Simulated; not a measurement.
## Single-point calculation, with input and output: TaN (part 1 of 3)

- system: TaN (P6/mmm, 6 atoms in the cell)
- method: DFT PBEsol+U, spin-orbit coupling, plane waves, PAW, Ueff = 4 eV on Ta atom 1 d; Ueff = 4 eV on Ta atom 2 d; Ueff = 4 eV on Ta atom 3 d

The structure derives from an entry of the Crystallography Open Database. It belongs to a series of runs on one base structure; here: canted directions held. Figures and captions count atoms from 1; the log counts them from 0 in places.

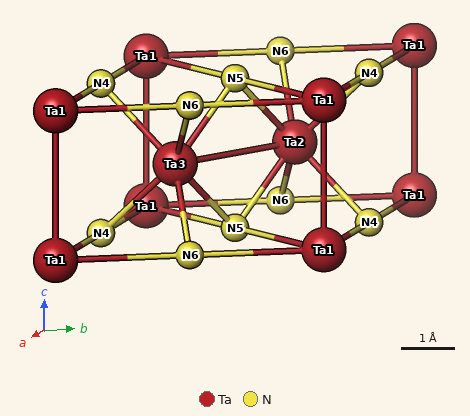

*The structure (ball-and-stick view of the cell of the calculation, seen slightly off an axis; atoms are numbered from 1 in the order of the input).*

## Summary

- outcome: converged
- space group (tolerance 0.01 Å): P6/mmm (191)
- electrons treated: 54
- free energy: −30612.9113 eV
- Fermi energy: 19.815 eV
- gap on the k-point mesh: none (metallic)
- net moment of the cell: 0.00 μB
- integrated absolute moment: 0.00 μB
- pressure: 5.74 GPa
- largest force (length of the vector): under 0.001 eV/Å
- hardware: 4 threads of Arm Neoverse V1, 24 GiB of memory available, shared host
- wall time: 3.7 min (CPU time 15 min)
- peak memory: 1.3 GiB

Notes on the run: some starting moments were not kept; the typed occupations were not kept; the SCF threshold is looser than advised for the printed stress. The cell is under a pressure of 5.7 GPa at this level, so it is not at its equilibrium volume.

## The input
```yaml
crystal:
  lattice:
    - [5.1850002, 0.0, 0.0]
    - [-2.5925001, 4.49034189, 0.0]
    - [0.0, 0.0, 2.90800053]
  atoms:
    - { symbol: Ta, position: [0.0, 0.0, 0.0], spin: 2.0, spin_axis: [0.0, 0.0, 1.0] }
    - { symbol: Ta, position: [0.3333333333, 0.6666666667, 0.5], spin: 2.0, spin_axis: [0.5, 0.0, -0.866025] }
    - { symbol: Ta, position: [0.6666666667, 0.3333333333, 0.5], spin: 2.0, spin_axis: [0.0, 0.0, 1.0] }
    - { symbol: "N", position: [0.5, 0.0, 0.0] }
    - { symbol: "N", position: [0.5, 0.5, 0.0] }
    - { symbol: "N", position: [0.0, 0.5, 0.0] }
basis:
  ecutwfc: 420
  ecutrho_ratio: 4
kpoints:
  mp_grid: { grid: [4, 4, 7] }
hamiltonian:
  xc: pbesol
  hubbard:
    sites:
      - { site: 0, l: d, u_eff: 4.0, starting_ns: [{ occupation_matrix: s0 }] }
      - { site: 1, l: d, u_eff: 4.0, starting_ns: [{ occupation_matrix: s1 }] }
      - { site: 2, l: d, u_eff: 4.0, starting_ns: [{ occupation_matrix: s2 }] }
    occupation_matrices:
      s0:
        spinor_matrix:
          - [[0.02, 0.0], [0.0, 0.0], [0.0, 0.0], [0.0, 0.0], [0.0, 0.0], [0.0, 0.0], [0.0, 0.0], [0.0, 0.0], [0.0, 0.0], [0.0, 0.0]]
          - [[0.0, 0.0], [0.97, 0.0], [0.0, 0.0], [0.0, 0.0], [0.0, 0.0], [0.0, 0.0], [0.0, 0.0], [0.0, 0.0], [0.0, 0.0], [0.0, 0.0]]
          - [[0.0, 0.0], [0.0, 0.0], [0.97, 0.0], [0.0, 0.0], [0.0, 0.0], [0.0, 0.0], [0.0, 0.0], [0.0, 0.0], [0.0, 0.0], [0.0, 0.0]]
          - [[0.0, 0.0], [0.0, 0.0], [0.0, 0.0], [0.02, 0.0], [0.0, 0.0], [0.0, 0.0], [0.0, 0.0], [0.0, 0.0], [0.0, 0.0], [0.0, 0.0]]
          - [[0.0, 0.0], [0.0, 0.0], [0.0, 0.0], [0.0, 0.0], [0.02, 0.0], [0.0, 0.0], [0.0, 0.0], [0.0, 0.0], [0.0, 0.0], [0.0, 0.0]]
          - [[0.0, 0.0], [0.0, 0.0], [0.0, 0.0], [0.0, 0.0], [0.0, 0.0], [0.02, 0.0], [0.0, 0.0], [0.0, 0.0], [0.0, 0.0], [0.0, 0.0]]
          - [[0.0, 0.0], [0.0, 0.0], [0.0, 0.0], [0.0, 0.0], [0.0, 0.0], [0.0, 0.0], [0.02, 0.0], [0.0, 0.0], [0.0, 0.0], [0.0, 0.0]]
          - [[0.0, 0.0], [0.0, 0.0], [0.0, 0.0], [0.0, 0.0], [0.0, 0.0], [0.0, 0.0], [0.0, 0.0], [0.02, 0.0], [0.0, 0.0], [0.0, 0.0]]
          - [[0.0, 0.0], [0.0, 0.0], [0.0, 0.0], [0.0, 0.0], [0.0, 0.0], [0.0, 0.0], [0.0, 0.0], [0.0, 0.0], [0.02, 0.0], [0.0, 0.0]]
          - [[0.0, 0.0], [0.0, 0.0], [0.0, 0.0], [0.0, 0.0], [0.0, 0.0], [0.0, 0.0], [0.0, 0.0], [0.0, 0.0], [0.0, 0.0], [0.02, 0.0]]
      s1:
        spinor_matrix:
          - [[0.08364, 0.0], [0.0, 0.0], [0.0, 0.0], [0.0, 0.0], [0.0, 0.0], [0.2375, 0.0], [0.0, 0.0], [0.0, 0.0], [0.0, 0.0], [0.0, 0.0]]
          - [[0.0, 0.0], [0.02, 0.0], [0.0, 0.0], [0.0, 0.0], [0.0, 0.0], [0.0, 0.0], [0.0, 0.0], [0.0, 0.0], [0.0, 0.0], [0.0, 0.0]]
          - [[0.0, 0.0], [0.0, 0.0], [0.02, 0.0], [0.0, 0.0], [0.0, 0.0], [0.0, 0.0], [0.0, 0.0], [0.0, 0.0], [0.0, 0.0], [0.0, 0.0]]
          - [[0.0, 0.0], [0.0, 0.0], [0.0, 0.0], [0.02, 0.0], [0.0, 0.0], [0.0, 0.0], [0.0, 0.0], [0.0, 0.0], [0.0, 0.0], [0.0, 0.0]]
          - [[0.0, 0.0], [0.0, 0.0], [0.0, 0.0], [0.0, 0.0], [0.08364, 0.0], [0.0, 0.0], [0.0, 0.0], [0.0, 0.0], [0.0, 0.0], [0.2375, 0.0]]
          - [[0.2375, 0.0], [0.0, 0.0], [0.0, 0.0], [0.0, 0.0], [0.0, 0.0], [0.90636, 0.0], [0.0, 0.0], [0.0, 0.0], [0.0, 0.0], [0.0, 0.0]]
          - [[0.0, 0.0], [0.0, 0.0], [0.0, 0.0], [0.0, 0.0], [0.0, 0.0], [0.0, 0.0], [0.02, 0.0], [0.0, 0.0], [0.0, 0.0], [0.0, 0.0]]
          - [[0.0, 0.0], [0.0, 0.0], [0.0, 0.0], [0.0, 0.0], [0.0, 0.0], [0.0, 0.0], [0.0, 0.0], [0.02, 0.0], [0.0, 0.0], [0.0, 0.0]]
          - [[0.0, 0.0], [0.0, 0.0], [0.0, 0.0], [0.0, 0.0], [0.0, 0.0], [0.0, 0.0], [0.0, 0.0], [0.0, 0.0], [0.02, 0.0], [0.0, 0.0]]
          - [[0.0, 0.0], [0.0, 0.0], [0.0, 0.0], [0.0, 0.0], [0.2375, 0.0], [0.0, 0.0], [0.0, 0.0], [0.0, 0.0], [0.0, 0.0], [0.90636, 0.0]]
      s2:
        spinor_matrix:
          - [[0.97, 0.0], [0.0, 0.0], [0.0, 0.0], [0.0, 0.0], [0.0, 0.0], [0.0, 0.0], [0.0, 0.0], [0.0, 0.0], [0.0, 0.0], [0.0, 0.0]]
          - [[0.0, 0.0], [0.02, 0.0], [0.0, 0.0], [0.0, 0.0], [0.0, 0.0], [0.0, 0.0], [0.0, 0.0], [0.0, 0.0], [0.0, 0.0], [0.0, 0.0]]
          - [[0.0, 0.0], [0.0, 0.0], [0.02, 0.0], [0.0, 0.0], [0.0, 0.0], [0.0, 0.0], [0.0, 0.0], [0.0, 0.0], [0.0, 0.0], [0.0, 0.0]]
          - [[0.0, 0.0], [0.0, 0.0], [0.0, 0.0], [0.02, 0.0], [0.0, 0.0], [0.0, 0.0], [0.0, 0.0], [0.0, 0.0], [0.0, 0.0], [0.0, 0.0]]
          - [[0.0, 0.0], [0.0, 0.0], [0.0, 0.0], [0.0, 0.0], [0.97, 0.0], [0.0, 0.0], [0.0, 0.0], [0.0, 0.0], [0.0, 0.0], [0.0, 0.0]]
          - [[0.0, 0.0], [0.0, 0.0], [0.0, 0.0], [0.0, 0.0], [0.0, 0.0], [0.02, 0.0], [0.0, 0.0], [0.0, 0.0], [0.0, 0.0], [0.0, 0.0]]
          - [[0.0, 0.0], [0.0, 0.0], [0.0, 0.0], [0.0, 0.0], [0.0, 0.0], [0.0, 0.0], [0.02, 0.0], [0.0, 0.0], [0.0, 0.0], [0.0, 0.0]]
          - [[0.0, 0.0], [0.0, 0.0], [0.0, 0.0], [0.0, 0.0], [0.0, 0.0], [0.0, 0.0], [0.0, 0.0], [0.02, 0.0], [0.0, 0.0], [0.0, 0.0]]
          - [[0.0, 0.0], [0.0, 0.0], [0.0, 0.0], [0.0, 0.0], [0.0, 0.0], [0.0, 0.0], [0.0, 0.0], [0.0, 0.0], [0.02, 0.0], [0.0, 0.0]]
          - [[0.0, 0.0], [0.0, 0.0], [0.0, 0.0], [0.0, 0.0], [0.0, 0.0], [0.0, 0.0], [0.0, 0.0], [0.0, 0.0], [0.0, 0.0], [0.02, 0.0]]
    ns_hold: { iters: 8 }
scf:
  occupations: { method: gaussian, width: 0.05 }
  lower_state_search: "off"
  max_iter: 150
output:
  forces: true
  stress: true
  eigenvalues: true
  populations: true
  hubbard: { sites: [{ site: 0, l: d }, { site: 1, l: d }, { site: 2, l: d }] }
  write_density: true
  write_potential: true
  elf: true
  volumetric_format: npy
magnetization:
  noncollinear: true
  spin_orbit: true
  spin_locking: { lock_directions: true }
```

Run as:
```bash
dft run input.yaml --threads 4 --pin off --max-ram 6144MiB --backend cpu --events-out ev --progress --plain --runs-dir out
```

## Log
```
Warning: output.stress: scf.convergence.dr2_threshold = 1e-7 eV (the SCF's general default) is looser than the 6e-10 eV advised for a printed stress (1e-10 eV for each atom of the cell: 6). What an SCF threshold leaves in a stress goes as its square root, and in the free energy as the threshold itself, and one threshold admits the most on a small cell: of the crystals measured, under no hybrid functional and no lock of the moments, on runs that ended without the residual-converged pass, on stresses that held no estimate of that error, the worst erred by over 100 MPa in a component at 1e-7 eV an atom and by under 5 at 1e-10. Set scf.convergence.dr2_threshold to 6e-10 eV or tighter. The threshold is an SCF's pass mark: one that does not reach it within its budget of iterations ends unconverged, or closes short of it on a stop that the run arms, and scf.convergence.dr2_threshold's page says what that costs each kind of run
Warning: output.stress: the lock of the moments that magnetization.spin_locking holds to the close lets an SCF meet its threshold on dr2 anywhere within the lock's freeze window, and the stress can move with the moments there: no threshold on dr2 bounds that. The window is the square root of the freeze energy over magnetization.spin_locking.lambda. Set magnetization.spin_locking.freeze_energy_tol to 1e-7 of magnetization.spin_locking.lambda or tighter (1e-7 eV at magnetization.spin_locking.lambda's default), and hold the SCF's own gates tight with it: the threshold on dr2 and, on a non-collinear run, whose gate on the magnetisation can be let go, scf.convergence.magnetization_residual_energy_tol, under 2e-7 eV over the cell's volume in cubic angstroms (a run under these bars is not thereby shown to hold its stress)
Ta: projections on atomic orbitals take those of the free atom [Kr 4d10 4f14] 5s2 5p6 5d3 6s2, of charge +0.00 (hamiltonian.pseudopotentials.projection_atoms); the dataset's partial waves leave at most 1.2e-6 of an orbital's norm unspanned inside its sphere
N: projections on atomic orbitals take those of the free atom [He] 2s2 2p3, of charge +0.00 (hamiltonian.pseudopotentials.projection_atoms); the dataset's partial waves leave at most 3.0e-12 of an orbital's norm unspanned inside its sphere
Engine: dft, aarch64-unknown-linux-gnu
Pseudopotentials: kind: paw_fr
Pseudopotential: Ta, paw_fr, valence charge 13, recommended cutoff 420 eV (normal), Ta.paw#standard-fr
Pseudopotential: N, paw_fr, valence charge 5, recommended cutoff 420 eV (normal), N.paw#standard-fr
Functional definition: PBEsol
  exchange = pbesol_x
  correlation = pbesol_c
Crystal: 6 atoms, lattice volume = 67.705 Å³
Basis set: ecut = 420 eV, 1287 PW (Γ), exchange–correlation on 72×72×40 points (8 copies of the dense FFT grid, shifted against one another)
Bands: 66, of which v1, the nominal top of the filled ones, is band 54 counted from 1 (53 counted from 0)
Symmetry: 1 space group operations + 1 with time reversal
Magnetic group: BNS 5.15 (UNI 22), of the structure as read, at distance tolerance 4.1e-5 Å
k-points: 70 of 112 (time reversal used)
Projection manifold: j_resolved (fully-relativistic pseudo-atomic orbitals)
Non-local potential: Ta, projectors of the file, l = 0: 3, l = 1: 4, l = 2: 4, l = 3: 2
Non-local potential: N, projectors of the file, l = 0: 2, l = 1: 4, l = 2: 2
PAW form: soft (Blöchl's): semilocal exchange-correlation on the pseudo side does not see the compensation charge
PAW frozen core: Ta, regenerated for the run's functional, and the local potential with it (the file was generated under x = pbe(κ = 0.804, μ = 0.2195149727645171), c = pbe(β = 0.06672455060314922))
PAW frozen core: N, regenerated for the run's functional, and the local potential with it (the file was generated under x = pbe(κ = 0.804, μ = 0.2195149727645171), c = pbe(β = 0.06672455060314922))
PAW one-centre angular grid: Ta, 590 points (default); XC on 64 Gauss nodes
PAW one-centre angular grid: N, 110 points (default); XC on 64 Gauss nodes
Initial density: superposition of atomic densities (chi_scale 0.1, normalization cell, long waves kept (reshape's long-wave potential 0.02 eV rms))
Starting moments: Σ|m| = 6 μB on 3 of 6 sites
Initial wavefunctions: pseudopotential atomic-orbital guess
Functional: x = pbesol(κ = 0.804, μ = 0.12345679012345678), c = pbesol(β = 0.046)
```
